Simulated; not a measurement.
# Phonon dispersion of Sn₂Pt

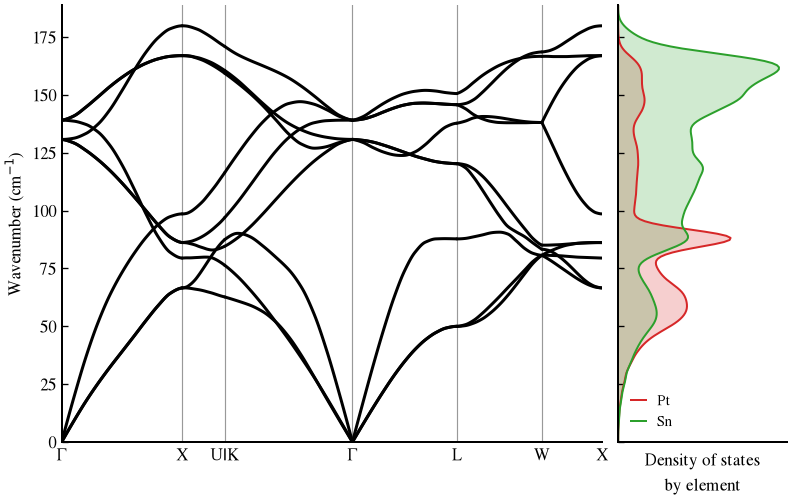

Sn₂Pt in the cubic space group Fm3̄m, a = 6.454 Å. The phonons were computed with PBEsol from force constants that density-functional perturbation theory gave on 4 × 4 × 4 wavevectors (a plane-wave cutoff of 420 eV and 12 × 12 × 12 k-points), at the computed lattice constants. The density of states beside it is slightly smoothed.

Half of the modes lie below 113 cm⁻¹. The slopes of the acoustic branches next to Γ give speeds of sound towards X of 1.7 km/s for the two transverse waves and 3.7 km/s for the longitudinal one. Along Γ–X, for example, the two lowest branches coincide: they are the transverse acoustic pair, which reaches 66.6 cm⁻¹ at X.

```
point                                frequencies (cm⁻¹)
    Γ                      0.0 (3×), 131 (3×), 139 (3×)
    X   66.6 (2×), 79.5, 86.2 (2×), 98.6, 167 (2×), 180
 U, K  62.7, 76.4, 84.6, 87.5, 97.0, 116, 159, 161, 171
    L     50.0 (2×), 87.8, 120 (2×), 138, 146 (2×), 151
    W         80.7 (3×), 83.3, 85.1, 138 (2×), 167, 169
```

Measured cost: 9.9 min on 4 threads of Intel Xeon Platinum 8488C (Sapphire Rapids), shared host (DFPT phonons, PBEsol, Sn2Pt, 3 atoms, k-mesh 12×12×12, cutoff 420 eV, q-mesh 4×4×4).
